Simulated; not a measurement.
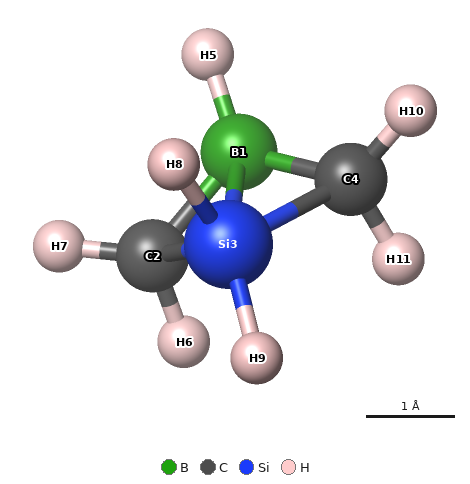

**Figure 1.** The input geometry (ball-and-stick view, seen at a tilt; atoms are numbered from 1 in the order of the input).

# C2H7BSi: molecular dynamics

The run: molecular dynamics of C2H7BSi. Method and program: RKS revPBE-d3bj/6-31G*.

The geometry comes from this level: PBE0-D4/def2-TZVP. Figures and captions count atoms from 1; the log counts them from 0 in places.

**Input file**
```yaml
crystal:
  periodic: [false, false, false]
  atoms:
    - {symbol: B, position_ang: [0.146127, 0.808532, -0.785679]}
    - {symbol: C, position_ang: [0.314949, 1.028666, 0.744636]}
    - {symbol: Si, position_ang: [0.267129, -0.877999, 0.594284]}
    - {symbol: C, position_ang: [-0.740234, -0.455145, -0.976272]}
    - {symbol: H, position_ang: [0.954902, 1.169586, -1.592888]}
    - {symbol: H, position_ang: [-0.608304, 1.209821, 1.305245]}
    - {symbol: H, position_ang: [1.138571, 1.607376, 1.150013]}
    - {symbol: H, position_ang: [1.569013, -1.553930, 0.378812]}
    - {symbol: H, position_ang: [-0.493964, -1.574036, 1.661093]}
    - {symbol: H, position_ang: [-0.732100, -1.023169, -1.900865]}
    - {symbol: H, position_ang: [-1.750689, -0.396599, -0.557879]}
basis:
  gaussian: {orbitals: "6-31G*"}
hamiltonian: {xc: {name: revPBE}, dispersion: d3bj}
md: {timestep: 2 fs, n_steps: 30, ensemble: nve, temperature: 700, initial_velocities: maxwell_boltzmann, seed: 496}
```

Hardware: 2 threads of Arm Neoverse V1, 23 GiB of memory available, shared host.

Run as:
```bash
dft run in.yaml --threads 2 --pin off --events-out ev --progress --plain --max-ram 4352MiB
```

**The program's output**
```
Functional definition: revPBE
  name "revPBE"
  cite "Zhang & Yang, Phys. Rev. Lett. 80, 890 (1998) doi:10.1103/PhysRevLett.80.890"
  cite "Perdew, Burke & Ernzerhof, Phys. Rev. Lett. 77, 3865 (1996) doi:10.1103/PhysRevLett.77.3865"
  parameter kappa = 1.245
  parameter beta = 0.06672455060314922
  exchange = pbe_x(kappa = kappa, mu = beta*pi^2/3)
  correlation = pbe_c(beta = beta)
989 factors; their error is unknown
mean field evaluation 1: about -10728.5656 eV, gradient 6.3e1 eV
mean field evaluation 2: about -10710.8887 eV, gradient 9.6e1 eV
mean field evaluation 4: about -10738.4551 eV, gradient 4.0e0 eV
mean field evaluation 8: about -10738.5033 eV, gradient 4.5e-2 eV
mean field evaluation 16: about -10738.4187 eV, gradient 2.0e-4 eV
mean field -10738.41871417 eV, -394.6296089840 hartree, gradient 3.9e-5 eV, S^2 0.000000; 0 other end points of the search recorded, 0 dependent functions left out
the calculation of the forces begins
reference -10738.41875181 eV, -394.6296103673 hartree; 19, 19 occupied and 59, 59 virtual orbitals, 989 factors
md step     0: t =     0.00 fs  T =   700.0 K  F+E_penalty+E_count = -10738.99988337 eV  E_kin = 0.814338 eV  conserved = -10738.18554538 eV  (27 SCF iters)
these checks for a lower state are left out or cut short: starts, cluster_reference, orbital_swaps, neighbouring_geometries, increment
989 factors; their error is unknown
mean field -10738.23299577 eV, -394.6227839588 hartree, gradient 1.2e-5 eV, S^2 0.000000; 0 other end points of the search recorded, 0 dependent functions left out
the calculation of the forces begins
reference -10738.23303356 eV, -394.6227853476 hartree; 19, 19 occupied and 59, 59 virtual orbitals, 989 factors
md step     1: t =     2.00 fs  T =   565.0 K  F+E_penalty+E_count = -10738.80846167 eV  E_kin = 0.657272 eV  conserved = -10738.15118974 eV  (28 SCF iters, 5 dispersion substeps)
[... from here on the SCF iterations and repeated set-up lines of each step are left out, up to the last step ...]
md step     2: t =     4.00 fs  T =   376.9 K  F+E_penalty+E_count = -10738.56885299 eV  E_kin = 0.438495 eV  conserved = -10738.13035774 eV  (28 SCF iters, 5 dispersion substeps)
md step     3: t =     6.00 fs  T =   353.9 K  F+E_penalty+E_count = -10738.57818980 eV  E_kin = 0.411662 eV  conserved = -10738.16652735 eV  (28 SCF iters, 5 dispersion substeps)
md step     4: t =     8.00 fs  T =   253.7 K  F+E_penalty+E_count = -10738.41790354 eV  E_kin = 0.295092 eV  conserved = -10738.12281178 eV  (29 SCF iters, 5 dispersion substeps)
md step     5: t =    10.00 fs  T =   323.2 K  F+E_penalty+E_count = -10738.54658110 eV  E_kin = 0.376005 eV  conserved = -10738.17057651 eV  (28 SCF iters, 5 dispersion substeps)
md step     6: t =    12.00 fs  T =   350.5 K  F+E_penalty+E_count = -10738.56569806 eV  E_kin = 0.407803 eV  conserved = -10738.15789518 eV  (28 SCF iters, 5 dispersion substeps)
md step     7: t =    14.00 fs  T =   308.9 K  F+E_penalty+E_count = -10738.50031301 eV  E_kin = 0.359391 eV  conserved = -10738.14092223 eV  (29 SCF iters, 5 dispersion substeps)
md step     8: t =    16.00 fs  T =   362.0 K  F+E_penalty+E_count = -10738.58998573 eV  E_kin = 0.421118 eV  conserved = -10738.16886811 eV  (28 SCF iters, 5 dispersion substeps)
md step     9: t =    18.00 fs  T =   301.0 K  F+E_penalty+E_count = -10738.48939995 eV  E_kin = 0.350191 eV  conserved = -10738.13920890 eV  (28 SCF iters, 5 dispersion substeps)
md step    10: t =    20.00 fs  T =   346.3 K  F+E_penalty+E_count = -10738.56159054 eV  E_kin = 0.402853 eV  conserved = -10738.15873738 eV  (29 SCF iters, 5 dispersion substeps)
md step    11: t =    22.00 fs  T =   411.1 K  F+E_penalty+E_count = -10738.65255861 eV  E_kin = 0.478234 eV  conserved = -10738.17432428 eV  (28 SCF iters, 5 dispersion substeps)
md step    12: t =    24.00 fs  T =   306.4 K  F+E_penalty+E_count = -10738.50481309 eV  E_kin = 0.356432 eV  conserved = -10738.14838064 eV  (29 SCF iters, 5 dispersion substeps)
md step    13: t =    26.00 fs  T =   260.7 K  F+E_penalty+E_count = -10738.46193245 eV  E_kin = 0.303296 eV  conserved = -10738.15863611 eV  (30 SCF iters, 5 dispersion substeps)
md step    14: t =    28.00 fs  T =   208.1 K  F+E_penalty+E_count = -10738.39973612 eV  E_kin = 0.242138 eV  conserved = -10738.15759795 eV  (30 SCF iters, 5 dispersion substeps)
md step    15: t =    30.00 fs  T =   215.0 K  F+E_penalty+E_count = -10738.40031000 eV  E_kin = 0.250074 eV  conserved = -10738.15023587 eV  (29 SCF iters, 5 dispersion substeps)
md step    16: t =    32.00 fs  T =   339.9 K  F+E_penalty+E_count = -10738.56734045 eV  E_kin = 0.395373 eV  conserved = -10738.17196783 eV  (28 SCF iters, 5 dispersion substeps)
md step    17: t =    34.00 fs  T =   368.3 K  F+E_penalty+E_count = -10738.58268943 eV  E_kin = 0.428486 eV  conserved = -10738.15420295 eV  (28 SCF iters, 5 dispersion substeps)
md step    18: t =    36.00 fs  T =   423.6 K  F+E_penalty+E_count = -10738.65039217 eV  E_kin = 0.492796 eV  conserved = -10738.15759575 eV  (29 SCF iters, 5 dispersion substeps)
md step    19: t =    38.00 fs  T =   449.8 K  F+E_penalty+E_count = -10738.70219178 eV  E_kin = 0.523266 eV  conserved = -10738.17892542 eV  (28 SCF iters, 5 dispersion substeps)
md step    20: t =    40.00 fs  T =   349.0 K  F+E_penalty+E_count = -10738.55350582 eV  E_kin = 0.405977 eV  conserved = -10738.14752865 eV  (28 SCF iters, 5 dispersion substeps)
md step    21: t =    42.00 fs  T =   351.5 K  F+E_penalty+E_count = -10738.55895921 eV  E_kin = 0.408882 eV  conserved = -10738.15007675 eV  (28 SCF iters, 5 dispersion substeps)
md step    22: t =    44.00 fs  T =   386.6 K  F+E_penalty+E_count = -10738.61071971 eV  E_kin = 0.449770 eV  conserved = -10738.16094937 eV  (29 SCF iters, 5 dispersion substeps)
md step    23: t =    46.00 fs  T =   388.2 K  F+E_penalty+E_count = -10738.59901932 eV  E_kin = 0.451665 eV  conserved = -10738.14735474 eV  (28 SCF iters, 5 dispersion substeps)
md step    24: t =    48.00 fs  T =   422.2 K  F+E_penalty+E_count = -10738.65460526 eV  E_kin = 0.491206 eV  conserved = -10738.16339917 eV  (29 SCF iters, 5 dispersion substeps)
md step    25: t =    50.00 fs  T =   398.5 K  F+E_penalty+E_count = -10738.61952756 eV  E_kin = 0.463557 eV  conserved = -10738.15597013 eV  (29 SCF iters, 5 dispersion substeps)
md step    26: t =    52.00 fs  T =   368.5 K  F+E_penalty+E_count = -10738.57318617 eV  E_kin = 0.428676 eV  conserved = -10738.14451055 eV  (29 SCF iters, 5 dispersion substeps)
md step    27: t =    54.00 fs  T =   357.3 K  F+E_penalty+E_count = -10738.57687828 eV  E_kin = 0.415604 eV  conserved = -10738.16127422 eV  (28 SCF iters, 5 dispersion substeps)
md step    28: t =    56.00 fs  T =   330.4 K  F+E_penalty+E_count = -10738.52417168 eV  E_kin = 0.384406 eV  conserved = -10738.13976560 eV  (28 SCF iters, 5 dispersion substeps)
md step    29: t =    58.00 fs  T =   399.2 K  F+E_penalty+E_count = -10738.62801480 eV  E_kin = 0.464428 eV  conserved = -10738.16358699 eV  (29 SCF iters, 5 dispersion substeps)
these checks for a lower state are left out or cut short: starts, cluster_reference, orbital_swaps, neighbouring_geometries, increment
989 factors; their error is unknown
mean field -10738.07517767 eV, -394.6169842507 hartree, gradient 1.4e-5 eV, S^2 0.000000; 0 other end points of the search recorded, 0 dependent functions left out
the calculation of the forces begins
reference -10738.07521522 eV, -394.6169856306 hartree; 19, 19 occupied and 59, 59 virtual orbitals, 989 factors
989 factors; their error is unknown
mean field evaluation 256: about -10738.1540 eV, gradient 1.5e0 eV
mean field -10738.07517767 eV, -394.6169842507 hartree, gradient 1.6e-5 eV, S^2 0.000000; 1 other end points of the search recorded, 0 dependent functions left out
the calculation of the forces begins
reference -10738.07521522 eV, -394.6169856306 hartree; 19, 19 occupied and 59, 59 virtual orbitals, 989 factors
md step    30: t =    60.00 fs  T =   428.1 K  F+E_penalty+E_count = -10738.65435129 eV  E_kin = 0.498065 eV  conserved = -10738.15628666 eV  (28 SCF iters, 5 dispersion substeps)
```

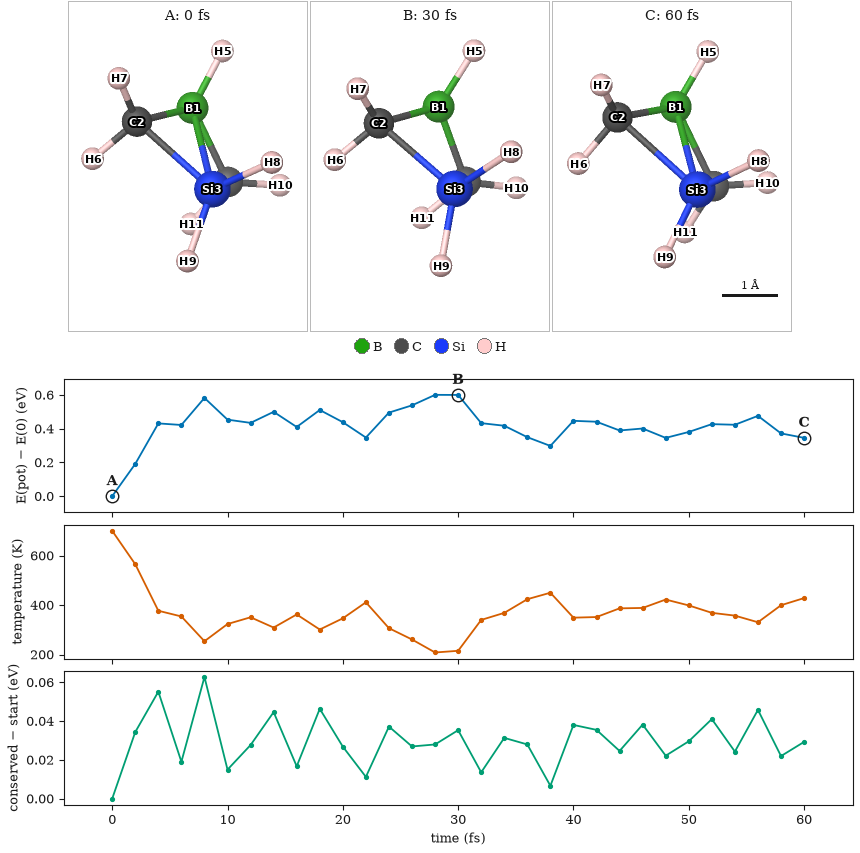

**Figure 2.** Frames of the molecular dynamics (ball-and-stick, seen at a tilt) above the curves, on which the letters mark them. The trajectory kept here has 31 frames over 60 fs. The temperature starts at 700 K, ranges from 208 to 700 K and averages 374 K over the second half. The potential energy ends 0.346 eV above its first value. The conserved quantity stays within 0.063 eV. After an unweighted best fit of the last frame on the first, the root-mean-square displacement is 0.12 Å, and H11 has moved furthest (0.20 Å).

```
Total energy: -10738.65438884 eV, -394.6382698683 hartree
Atom 0 at     0.180973     0.824054    -0.753099 Å, force    -1.049463    -0.259994     0.310221 eV/Å
Atom 1 at     0.347155     1.126055     0.764930 Å, force    -2.636796    -2.199122    -0.817965 eV/Å
Atom 2 at     0.246692    -0.880569     0.561555 Å, force     1.184024    -0.120474     0.225478 eV/Å
Atom 3 at    -0.766062    -0.532964    -0.962130 Å, force     0.914497     1.406766    -0.210122 eV/Å
Atom 4 at     0.998271     1.133407    -1.562408 Å, force     0.308380    -0.069839    -0.294358 eV/Å
Atom 5 at    -0.596791     1.104177     1.381961 Å, force     0.451614     0.291028    -0.328547 eV/Å
Atom 6 at     1.141209     1.507087     1.317965 Å, force     1.749117     1.287392     0.747991 eV/Å
Atom 7 at     1.576576    -1.546024     0.299972 Å, force    -0.208620    -0.055936     0.249974 eV/Å
Atom 8 at    -0.505288    -1.428423     1.699041 Å, force    -0.140754    -0.326564     0.412937 eV/Å
Atom 9 at    -0.619148    -1.052389    -1.899342 Å, force     0.092091    -0.297638    -0.429447 eV/Å
Atom 10 at    -1.797678    -0.606841    -0.641488 Å, force    -0.664090     0.344382     0.133837 eV/Å
Dipole moment:    -0.120611    -0.125264     0.172083 e Å
```

**Trajectory as extended XYZ (Å, eV, eV/Å), 9 of the 31 frames kept, from step=0 to step=30**
```
11
Properties=species:S:1:pos:R:3:forces:R:3 step=0 time_fs=0.0 energy=-10738.99988 temperature=700.0
B     0.1461    0.8085   -0.7857    0.0054   0.2837  -0.2481
C     0.3149    1.0287    0.7446    0.0081   0.2269   0.1419
Si    0.2671   -0.8780    0.5943    0.2489  -0.3739   0.1698
C    -0.7402   -0.4551   -0.9763   -0.1902  -0.0517  -0.1813
H     0.9549    1.1696   -1.5929    0.1987   0.0581  -0.1719
H    -0.6083    1.2098    1.3052   -0.2912   0.1088   0.1975
H     1.1386    1.6074    1.1500    0.3026   0.2155   0.1634
H     1.5690   -1.5539    0.3788    0.2314  -0.1331  -0.0271
H    -0.4940   -1.5740    1.6611   -0.1506  -0.1318   0.2060
H    -0.7321   -1.0232   -1.9009   -0.0068  -0.2196  -0.3412
H    -1.7507   -0.3966   -0.5579   -0.3564   0.0170   0.0910
11
Properties=species:S:1:pos:R:3:forces:R:3 step=4 time_fs=8.0 energy=-10738.41790 temperature=253.7
B     0.1639    0.7660   -0.8025    0.3417   0.7011  -0.2608
C     0.3028    0.9948    0.7866   -1.5116  -0.6956  -2.1259
Si    0.2992   -0.8788    0.6129   -0.5260  -0.6521   0.6234
C    -0.8003   -0.3955   -1.0294    1.7141  -0.6469   0.1737
H     0.9022    1.0560   -1.7069    0.4019   0.2412   0.1452
H    -0.6592    1.4254    1.0584   -1.1232  -0.6988   0.4325
H     0.9045    1.7153    1.1949    2.7795   1.5010   1.0749
H     1.5839   -1.6485    0.4290   -0.0294   0.3838  -0.1371
H    -0.4239   -1.6388    1.7176   -0.0687   0.1261  -0.4018
H    -0.7367   -0.9737   -1.9620   -0.5038   0.0035   0.1682
H    -1.7169   -0.3264   -0.4922   -1.4746  -0.2632   0.3076
11
Properties=species:S:1:pos:R:3:forces:R:3 step=8 time_fs=16.0 energy=-10738.58999 temperature=362.0
B     0.1999    0.7628   -0.8368    0.0259   0.3408   0.2832
C     0.2735    1.0212    0.7907   -0.3312  -0.2163  -1.5640
Si    0.3200   -0.8908    0.6407   -0.2260   0.2996  -0.8370
C    -0.8374   -0.3641   -1.0459   -0.2133  -1.0526   0.0206
H     1.0292    1.0454   -1.7033   -0.1976  -0.1050   0.5062
H    -0.8393    1.2174    0.9707    1.3295   0.1906   0.7040
H     1.0865    1.6442    1.2347   -0.8910  -0.2263  -0.0128
H     1.6509   -1.5785    0.3958   -0.2700   0.2878   0.0152
H    -0.4361   -1.6847    1.6327   -0.2837  -0.2007   0.1674
H    -0.9670   -0.9541   -1.9917    0.5633   0.3420   0.5294
H    -1.8438   -0.3981   -0.5584    0.4942   0.3401   0.1878
11
Properties=species:S:1:pos:R:3:forces:R:3 step=11 time_fs=22.0 energy=-10738.65256 temperature=411.1
B     0.2227    0.7715   -0.8482   -1.3078  -0.3541   1.0683
C     0.2475    1.0352    0.7365    1.4853  -0.1625   0.5819
Si    0.3267   -0.8962    0.6534   -0.3434   0.0275  -1.3852
C    -0.8593   -0.3645   -1.0439    0.5941   0.1618   0.8672
H     1.1319    1.0329   -1.5806    0.1232  -0.0635  -0.2029
H    -0.7490    1.1075    1.2011   -0.0039   0.4911   0.1147
H     1.0927    1.5412    1.3217   -1.2031  -0.2931  -0.7861
H     1.7120   -1.4721    0.3542   -0.5605   0.0486   0.2092
H    -0.5192   -1.7512    1.5707    0.2464   0.2065  -0.0785
H    -0.9916   -0.9158   -1.9685    0.3270  -0.3814  -0.4116
H    -1.8579   -0.3580   -0.5296    0.6427   0.3190   0.0231
11
Properties=species:S:1:pos:R:3:forces:R:3 step=15 time_fs=30.0 energy=-10738.40031 temperature=215.0
B     0.2017    0.7671   -0.8248    0.0191  -0.3332  -0.1170
C     0.2312    1.0317    0.6955    0.6410  -0.5852   0.7328
Si    0.3228   -0.8987    0.6445   -0.3306   0.6903  -1.7887
C    -0.8472   -0.3668   -1.0249    2.4113   0.2106   0.2235
H     1.2379    0.9663   -1.4600   -0.5856  -0.0667  -0.0409
H    -0.5651    1.1602    1.3796   -2.2295   0.1999   0.3189
H     0.9757    1.5231    1.2518    1.9739   0.9988   0.2871
H     1.7033   -1.3894    0.3607   -0.0736  -0.3238   0.0870
H    -0.5267   -1.7566    1.4861   -0.1040  -0.1315   0.4476
H    -0.8886   -0.9402   -1.9352   -0.4243  -0.4781  -0.4470
H    -1.7326   -0.1931   -0.4533   -1.2977  -0.1810   0.2968
11
Properties=species:S:1:pos:R:3:forces:R:3 step=19 time_fs=38.0 energy=-10738.70219 temperature=449.8
B     0.1712    0.7495   -0.7960    1.0067   0.7425   0.2546
C     0.2461    1.0444    0.7557   -1.6958  -0.5955  -0.4217
Si    0.3072   -0.8904    0.6031   -0.6778   0.0138   0.1929
C    -0.7801   -0.3768   -0.9945   -1.1679  -1.7981  -0.7193
H     1.1665    0.8919   -1.4515    0.1217   0.2427  -0.2952
H    -0.7566    1.2733    1.2555    1.2779   0.0017  -0.2466
H     1.1091    1.6055    0.9947    0.8789   0.9303   1.1024
H     1.6636   -1.4838    0.4047   -0.0277  -0.0491  -0.0907
H    -0.5061   -1.7533    1.5661    0.2574   0.3872  -0.2321
H    -0.9439   -1.0369   -1.8706    0.3374   0.3366   0.1170
H    -1.7463   -0.2005   -0.5048   -0.3108  -0.2121   0.3386
11
Properties=species:S:1:pos:R:3:forces:R:3 step=22 time_fs=44.0 energy=-10738.61072 temperature=386.6
B     0.1799    0.7570   -0.7705    0.6273   0.5347  -0.4193
C     0.2607    1.0555    0.8065    1.4691   1.1780  -1.5070
Si    0.2892   -0.8825    0.5703   -0.3006   0.0380   1.0876
C    -0.7617   -0.4267   -0.9787   -1.9344  -0.7079  -0.2407
H     1.1211    0.9179   -1.5413   -0.2198   0.1693   0.2732
H    -0.7394    1.4174    1.1386    0.5712  -0.2437   0.4972
H     1.1823    1.7435    0.9907   -1.6356  -1.1628   0.4294
H     1.5853   -1.5754    0.4198    0.3915   0.0558  -0.2161
H    -0.4412   -1.6574    1.6051   -0.2864  -0.0553   0.1483
H    -0.9132   -1.0665   -1.8665    0.4924   0.2556  -0.0005
H    -1.7915   -0.3223   -0.5044    0.8253  -0.0618  -0.0520
11
Properties=species:S:1:pos:R:3:forces:R:3 step=26 time_fs=52.0 energy=-10738.57319 temperature=368.5
B     0.2058    0.7880   -0.7500   -0.9201   0.1034  -0.5079
C     0.3026    1.0874    0.7989    2.1358  -0.1310  -1.3215
Si    0.2635   -0.8747    0.5480    0.4885  -0.8601   1.8651
C    -0.7838   -0.5113   -0.9707    1.5779   1.8870   0.6518
H     1.0381    1.0472   -1.5976    0.0067  -0.1047   0.2286
H    -0.5746    1.4391    1.2411   -2.3905  -0.1027   0.9865
H     1.0709    1.7297    1.2925    0.2739  -0.6592  -0.6737
H     1.5712   -1.6105    0.3540   -0.1317   0.2766   0.0568
H    -0.4715   -1.5400    1.7035    0.0879   0.0917  -0.3543
H    -0.6920   -1.0351   -1.8977   -0.2879  -0.5639  -0.7255
H    -1.7371   -0.4925   -0.4559   -0.8406   0.0629  -0.2060
11
Properties=species:S:1:pos:R:3:forces:R:3 step=30 time_fs=60.0 energy=-10738.65435 temperature=428.1
B     0.1810    0.8241   -0.7531   -1.0495  -0.2600   0.3102
C     0.3472    1.1261    0.7649   -2.6368  -2.1991  -0.8180
Si    0.2467   -0.8806    0.5616    1.1840  -0.1205   0.2255
C    -0.7661   -0.5330   -0.9621    0.9145   1.4068  -0.2101
H     0.9983    1.1334   -1.5624    0.3084  -0.0698  -0.2944
H    -0.5968    1.1042    1.3820    0.4516   0.2910  -0.3285
H     1.1412    1.5071    1.3180    1.7491   1.2874   0.7480
H     1.5766   -1.5460    0.3000   -0.2086  -0.0559   0.2500
H    -0.5053   -1.4284    1.6990   -0.1408  -0.3266   0.4129
H    -0.6191   -1.0524   -1.8993    0.0921  -0.2976  -0.4294
H    -1.7977   -0.6068   -0.6415   -0.6641   0.3444   0.1338
```

**Results in brief**

```json
{"quantity": "outcome", "value": "finished"}
{"quantity": "mean temperature over the second half", "value": "374 K"}
{"quantity": "trajectory", "value": "30 steps, 60 fs"}
{"quantity": "ensemble", "value": "nve"}
{"quantity": "temperature in the input", "value": "700 K"}
{"quantity": "time step", "value": "2 fs"}
{"quantity": "potential energy (last step)", "value": "−10738.6544 eV"}
{"quantity": "mean-field energy (last step)", "value": "−10738.0752 eV"}
{"quantity": "dispersion energy (last step)", "value": "−0.5792 eV"}
{"quantity": "SCF solution under orbital rotations (last step)", "value": "stable"}
{"quantity": "largest force (length of the vector) (last step)", "value": "3.530 eV/Å"}
{"quantity": "dipole moment (last step)", "value": "1.18 D"}
{"quantity": "wall time", "value": "48 s (CPU time 93 s)"}
{"quantity": "peak memory", "value": "0.11 GiB"}
```

So short a trajectory is not equilibrated.
